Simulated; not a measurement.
# AlBFH₃ (SMILES [BH2][AlH][F]): functionals against CCSD(T) at one geometry

How do the functionals fare away from a minimum? The structure is a frame of a short trajectory.

Program: an electronic-structure code, Gaussian basis. Level of theory: single points in def2-TZVPP. These are calculated values, not measurements.

Correlated methods freeze the cores.

1 further run of the same task is left out (it didn't finish).

**1. The starting structure**

SMILES `[BH2][AlH][F]`, 6 atoms, charge 0, spin multiplicity 1.

Atoms are counted from 1 here; the program's logs count them from 0.

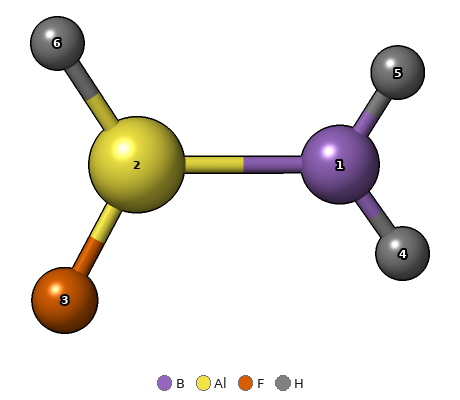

As it starts; boron purple, aluminium yellow, fluorine orange, hydrogen grey; atoms are numbered from 1 in the order of the file.

As a file:

| atom | x (Å) | y (Å) | z (Å) |
| --- | --- | --- | --- |
| B1 | -0.8857 | 0.4370 | -0.7337 |
| Al2 | 0.7392 | -0.2973 | 0.6113 |
| F3 | 0.6916 | -1.9233 | 1.0646 |
| H4 | -1.8038 | -0.2316 | -1.1579 |
| H5 | -0.8420 | 1.5563 | -1.1906 |
| H6 | 2.0270 | 0.6187 | 1.0583 |

**2. PBE-D4/def2-TZVPP**

Contents of run/in.yaml:

```yaml
crystal:
  periodic: [false, false, false]
  atoms:
    - {symbol: B, position_ang: [-0.885748, 0.436987, -0.733675]}
    - {symbol: Al, position_ang: [0.739214, -0.297271, 0.611341]}
    - {symbol: F, position_ang: [0.691551, -1.923338, 1.064563]}
    - {symbol: H, position_ang: [-1.803763, -0.231581, -1.157944]}
    - {symbol: H, position_ang: [-0.841965, 1.556265, -1.190581]}
    - {symbol: H, position_ang: [2.026983, 0.618704, 1.058322]}
basis:
  gaussian: {orbitals: def2-TZVPP}
hamiltonian: {xc: pbe, dispersion: d4}
output: {forces: true}
```

Run with:

```
> dft run in.yaml --threads 2 --pin off --events-out ev --progress --plain --max-ram 3481MiB
```

The log of the run:

```text
Functional definition: PBE
  name "PBE"
  cite "Perdew, Burke & Ernzerhof, Phys. Rev. Lett. 77, 3865 (1996) doi:10.1103/PhysRevLett.77.3865"
  parent pbe
  parameter kappa = 0.804
  parameter beta = 0.06672455060314922
  exchange = pbe_x(kappa = kappa, mu = beta*pi^2/3)
  correlation = pbe_c(beta = beta)
771 factors; their error is unknown
mean field evaluation 1: about -10028.6893 eV, gradient 4.7e1 eV
mean field evaluation 2: about -10009.0712 eV, gradient 1.2e2 eV
mean field evaluation 4: about -10033.0145 eV, gradient 5.7e0 eV
mean field evaluation 8: about -10033.1103 eV, gradient 1.1e-1 eV
mean field evaluation 16: about -10033.0986 eV, gradient 3.8e-4 eV
mean field -10033.09862834 eV, -368.7095739130 hartree, gradient 6.5e-6 eV, S^2 0.000000; 0 other end points of the search recorded, 0 dependent functions left out
the calculation of the forces begins
reference -10033.09867339 eV, -368.7095755686 hartree; 15, 15 occupied and 131, 131 virtual orbitals, 771 factors
Total energy: -10033.16790977 eV, -368.7121199587 hartree
Atom 0 at    -0.885748     0.436987    -0.733675 Å, force     0.288860    -0.190149     0.028900 eV/Å
Atom 1 at     0.739214    -0.297271     0.611341 Å, force    -0.192443     0.202935    -0.345691 eV/Å
Atom 2 at     0.691551    -1.923338     1.064563 Å, force     0.096486     0.433137    -0.020721 eV/Å
Atom 3 at    -1.803763    -0.231581    -1.157944 Å, force     0.171497     0.022657     0.224058 eV/Å
Atom 4 at    -0.841965     1.556265    -1.190581 Å, force     0.039371    -0.049601     0.149879 eV/Å
Atom 5 at     2.026983     0.618704     1.058322 Å, force    -0.403771    -0.418980    -0.036425 eV/Å
Dipole moment:    -0.089766     0.290095    -0.096020 e Å
```

It took 1.2 s on 2 threads of Arm Neoverse V2, shared host; peak memory 0.13 GiB.

**3. r2SCAN-D4/def2-TZVPP**

run/in.yaml, as its differences from that of step 2:

```diff
@@ -11,3 +11,3 @@
   gaussian: {orbitals: def2-TZVPP}
-hamiltonian: {xc: pbe, dispersion: d4}
+hamiltonian: {xc: r2scan, dispersion: d4}
 output: {forces: true}
```

Run with:

```
> dft run in.yaml --threads 2 --pin off --events-out ev --progress --plain --max-ram 3481MiB
```

The log of the run, shortened:

```text
Functional definition: r2SCAN
  name "r2SCAN"
  cite "Furness, Kaplan, Ning, Perdew & Sun, J. Phys. Chem. Lett. 11, 8208 (2020) doi:10.1021/acs.jpclett.0c02405"
  cite "Furness, Kaplan, Ning, Perdew & Sun, J. Phys. Chem. Lett. 11, 9248 (2020) doi:10.1021/acs.jpclett.0c03077"
  parent r2scan
[...]
771 factors; their error is unknown
[...]
mean field -10038.38105442 eV, -368.9036994910 hartree, gradient 4.9e-5 eV, S^2 0.000000; 0 other end points of the search recorded, 0 dependent functions left out
[...]
reference -10038.38106836 eV, -368.9037000031 hartree; 15, 15 occupied and 131, 131 virtual orbitals, 771 factors
Total energy: -10038.39722112 eV, -368.9042936061 hartree
Atom 0 at    -0.885748     0.436987    -0.733675 Å, force     0.265489    -0.163219    -0.021691 eV/Å
Atom 1 at     0.739214    -0.297271     0.611341 Å, force    -0.157496    -0.114326    -0.249337 eV/Å
Atom 2 at     0.691551    -1.923338     1.064563 Å, force     0.116480     0.880830    -0.138771 eV/Å
Atom 3 at    -1.803763    -0.231581    -1.157944 Å, force     0.294176     0.121314     0.281107 eV/Å
Atom 4 at    -0.841965     1.556265    -1.190581 Å, force     0.019198    -0.204312     0.206527 eV/Å
Atom 5 at     2.026983     0.618704     1.058322 Å, force    -0.537846    -0.520287    -0.077835 eV/Å
Dipole moment:    -0.090747     0.291480    -0.092855 e Å
```

Wall time 2.3 s (2 threads of Arm Neoverse V2, shared host); peak memory 0.15 GiB.

**4. PBE0-D4/def2-TZVPP**

run/in.yaml, as its differences from that of step 3:

```diff
@@ -11,3 +11,3 @@
   gaussian: {orbitals: def2-TZVPP}
-hamiltonian: {xc: r2scan, dispersion: d4}
-output: {forces: true}
+hamiltonian: {xc: pbe0, dispersion: d4}
+output: {forces: true, orbitals: {seedname: orbitals}}
```

Run with:

```
> dft run in.yaml --threads 2 --pin off --events-out ev --progress --plain --max-ram 3481MiB
```

The log of the run, shortened:

```text
Functional definition: PBE0
  name "PBE0"
  cite "Adamo & Barone, J. Chem. Phys. 110, 6158 (1999) doi:10.1063/1.478522"
[... 2 set-up lines as earlier in the session ...]
[...]
802 factors; their error is unknown
[...]
mean field -10033.98406032 eV, -368.7421129382 hartree, gradient 3.3e-5 eV, S^2 0.000000; 0 other end points of the search recorded, 0 dependent functions left out
[...]
reference -10033.98409370 eV, -368.7421141649 hartree; 15, 15 occupied and 131, 131 virtual orbitals, 802 factors
Total energy: -10034.04257112 eV, -368.7442631703 hartree
Atom 0 at    -0.885748     0.436987    -0.733675 Å, force     0.269184    -0.163220    -0.021070 eV/Å
Atom 1 at     0.739214    -0.297271     0.611341 Å, force    -0.172783    -0.161635    -0.251285 eV/Å
Atom 2 at     0.691551    -1.923338     1.064563 Å, force     0.115460     0.919467    -0.148087 eV/Å
Atom 3 at    -1.803763    -0.231581    -1.157944 Å, force     0.286723     0.099614     0.285733 eV/Å
Atom 4 at    -0.841965     1.556265    -1.190581 Å, force     0.033403    -0.184487     0.210237 eV/Å
Atom 5 at     2.026983     0.618704     1.058322 Å, force    -0.531987    -0.509739    -0.075528 eV/Å
Dipole moment:    -0.089227     0.311114    -0.098145 e Å
```

Wall time 1.5 s (2 threads of Arm Neoverse V2, shared host); peak memory 0.22 GiB.

**5. wB97M-V/def2-TZVPP**

run/in.yaml, as its differences from that of step 4:

```diff
@@ -11,3 +11,3 @@
   gaussian: {orbitals: def2-TZVPP}
-hamiltonian: {xc: pbe0, dispersion: d4}
-output: {forces: true, orbitals: {seedname: orbitals}}
+hamiltonian: {xc: {name: wB97M-V}}
+output: {forces: true}
```

Run with:

```
> dft run in.yaml --threads 2 --pin off --events-out ev --progress --plain --max-ram 3481MiB
```

The log of the run, shortened:

```text
Functional definition: wB97M-V
  name "wB97M-V"
  cite "Mardirossian & Head-Gordon, J. Chem. Phys. 144, 214110 (2016) doi:10.1063/1.4952647"
  cite "Becke, J. Chem. Phys. 107, 8554 (1997) doi:10.1063/1.475007"
  cite "Vydrov & Van Voorhis, J. Chem. Phys. 133, 244103 (2010) doi:10.1063/1.3521275"
  # Of w^i u^j: cxij and so on, Table III.
[...]
  gx(w, u) = 1 - cx + cx01*u + cx10*w
  gss(w, u) = css00 + css04*u^4 + css10*w + css20*w^2 + css43*w^4*u^3
  gos(w, u) = cos00 + cos10*w + (cos20 + cos21*u)*w^2 + (cos60 + cos61*u)*w^6
[...]
      + integral(e_c_pw_mod_opposite_spin*gos(b97_w_opposite, b97_u_opposite)) + vv10(b, c)
774 factors; their error is unknown
199 factors; integrals over basis functions are off by at most 1.5e-5 eV
[...]
mean field -10039.16293411 eV, -368.9324330393 hartree, gradient 8.0e-5 eV, S^2 0.000000; 0 other end points of the search recorded, 0 dependent functions left out
[...]
reference -10039.16298836 eV, -368.9324350331 hartree; 15, 15 occupied and 131, 131 virtual orbitals, 774 factors
Total energy: -10039.16298836 eV, -368.9324350331 hartree
Atom 0 at    -0.885748     0.436987    -0.733675 Å, force     0.265547    -0.161511    -0.039743 eV/Å
Atom 1 at     0.739214    -0.297271     0.611341 Å, force    -0.136093     0.059209    -0.313709 eV/Å
Atom 2 at     0.691551    -1.923338     1.064563 Å, force     0.106500     0.836982    -0.127711 eV/Å
Atom 3 at    -1.803763    -0.231581    -1.157944 Å, force     0.401585     0.189880     0.336006 eV/Å
Atom 4 at    -0.841965     1.556265    -1.190581 Å, force     0.025439    -0.327298     0.266559 eV/Å
Atom 5 at     2.026983     0.618704     1.058322 Å, force    -0.662978    -0.597261    -0.121401 eV/Å
Dipole moment:    -0.083649     0.298363    -0.087847 e Å
```

It took 4.9 s on 2 threads of Arm Neoverse V2, shared host; peak memory 0.28 GiB.

**6. CCSD(T)/def2-TZVPP**

run/in.yaml, as its differences from that of step 5:

```diff
@@ -11,3 +11,3 @@
   gaussian: {orbitals: def2-TZVPP}
-hamiltonian: {xc: {name: wB97M-V}}
+correlation: {method: ccsd_t}
 output: {forces: true}
```

Run with:

```
> dft run in.yaml --threads 2 --pin off --events-out ev --progress --plain --max-ram 3481MiB
```

The log of the run, shortened:

```text
Functional definition: HF
  name "HF"
  cite "Fock, Z. Phys. 61, 126 (1930) doi:10.1007/BF01340294"
[... 1 set-up line as earlier in the session ...]
[...]
879 factors; integrals over basis functions are off by at most 8.1e-4 eV
[...]
mean field -10010.28760335 eV, -367.8712842063 hartree, gradient 2.8e-6 eV, S^2 0.000000; 0 other end points of the search recorded, 0 dependent functions left out
7 core orbitals not correlated: weight in the atoms' cores, before any rotation towards them, 1.000 or more for the frozen orbitals, at most 0.000 for the correlated occupied ones
reference -10010.28760335 eV, -367.8712842063 hartree; 8, 8 occupied and 131, 131 virtual orbitals, 879 factors
second order -11.61617321 eV of doubles, -0.00000000 eV of singles
cycle   1  -12.00410994 eV  change   -3.9e-1 eV  update   8.4e-2
[...]
cycle  12  -12.41317754 eV  change   -2.6e-6 eV  update   3.1e-6
perturbative correction -0.34149130 eV, -0.0125495739 hartree
[...]
Total energy: -10023.04227219 eV, -368.3400096407 hartree
Atom 0 at    -0.885748     0.436987    -0.733675 Å, force     0.275965    -0.141286    -0.035394 eV/Å
Atom 1 at     0.739214    -0.297271     0.611341 Å, force    -0.107025    -0.125005    -0.235515 eV/Å
Atom 2 at     0.691551    -1.923338     1.064563 Å, force     0.110774     0.892566    -0.137122 eV/Å
Atom 3 at    -1.803763    -0.231581    -1.157944 Å, force     0.305807     0.121452     0.295839 eV/Å
Atom 4 at    -0.841965     1.556265    -1.190581 Å, force     0.017430    -0.211687     0.215816 eV/Å
Atom 5 at     2.026983     0.618704     1.058322 Å, force    -0.602951    -0.536040    -0.103622 eV/Å
Dipole moment:    -0.078688     0.294870    -0.082647 e Å
```

Run time: 49 s. Hardware: 2 threads of Arm Neoverse V2, shared host; peak memory 1.5 GiB.

**7. Side by side**

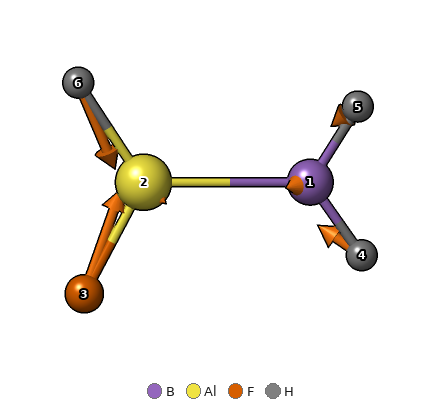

Forces at CCSD(T); the longest arrow is 0.91 eV/Å.

| method | RMS force component (eV/Å) | RMS error against CCSD(T) (eV/Å) | angle to CCSD(T) forces (°) | dipole (D) |
| --- | --- | --- | --- | --- |
| PBE-D4 | 0.231 | 0.163 | 27.3 | 1.53 |
| r2SCAN-D4 | 0.319 | 0.023 | 3.6 | 1.53 |
| PBE0-D4 | 0.325 | 0.030 | 5.2 | 1.62 |
| wB97M-V | 0.353 | 0.068 | 10.8 | 1.55 |
| CCSD(T) | 0.330 | reference | reference | 1.52 |

Energy less the free neutral atoms in their ground states at the same level (atoms from separate runs):

| method | rung | energy less atoms (kcal/mol) | from CCSD(T) (kcal/mol) |
| --- | --- | --- | --- |
| PBE-D4 | GGA | -443.3 | -9.5 |
| r2SCAN-D4 | meta-GGA | -445.2 | -11.4 |
| PBE0-D4 | hybrid | -437.8 | -4.0 |
| wB97M-V | range-separated hybrid | -444.1 | -10.3 |
| Hartree-Fock | wavefunction | -347.2 | +86.6 |
| MP2 | wavefunction | -441.3 | -7.5 |
| CCSD | wavefunction | -429.6 | +4.2 |
| CCSD(T) | wavefunction | -433.8 | 0 |

What each level took, beside its miss in the forces (shared host):

| method | time | RMS force error (eV/Å) |
| --- | --- | --- |
| PBE-D4 | 1.2 s | 0.163 |
| r2SCAN-D4 | 2.3 s | 0.023 |
| PBE0-D4 | 1.5 s | 0.030 |
| wB97M-V | 4.9 s | 0.068 |
| CCSD(T) | 49 s | 0 |

**8. Summary of results**

```
                                  quantity                                                             value
energy less free atoms, CCSD(T)/def2-TZVPP                                                   -433.8 kcal/mol
                       RMS force component                              0.231 to 0.353 eV/Å over the methods
                           RMS force error  PBE-D4 0.163, r2SCAN-D4 0.023, PBE0-D4 0.030, wB97M-V 0.068 eV/Å
                    HOMO and LUMO, PBE0-D4                                                -7.71 and -3.07 eV
                             T1 diagnostic                                                             0.012
```

Against CCSD(T) the functionals' energies less atoms differ by -11.4 to -4.0 kcal/mol, PBE-D4 by -9.5 kcal/mol. CCSD(T) in triple zeta still lacks some correlation energy of the bonds, so part of these gaps is its own basis error and they don't rank the functionals. For forces r2SCAN-D4 does best and PBE-D4 worst. Frozen-core CCSD(T) forces in triple zeta carry basis errors of their own, and this is one geometry, so small gaps rank nothing.
